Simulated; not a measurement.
# Which axis? Three views of LaMg₁₂

LaMg₁₂ in the tetragonal space group I4/mmm, with a = 10.368 Å and c = 5.857 Å. This is the relaxed structure, by r²SCAN.

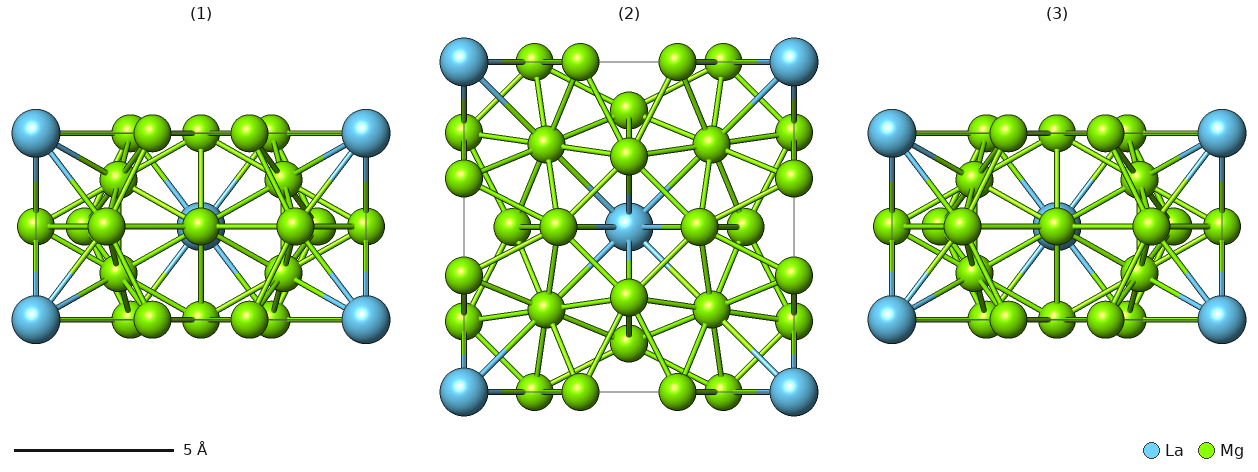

## Exercises

1. Which panel looks down c?

## Answers

1. Panel (2). Down c the outline of a tetragonal cell is a square, 10.37 Å on a side. The other two show rectangles of 10.37 by 5.86 Å.

Atoms that lie behind one another merge in such a view: the 53 balls drawn show at 25 places down a, 25 places down b and 33 places down c.

The run says nothing on whether this crystal structure is the stable one.

Cost of the run (cell relaxation, r2SCAN, LaMg12, 13 atoms, k-mesh 8×8×8, cutoff 500 eV): 2.2 min of wall time on 4 threads of Arm Neoverse V2, shared host.
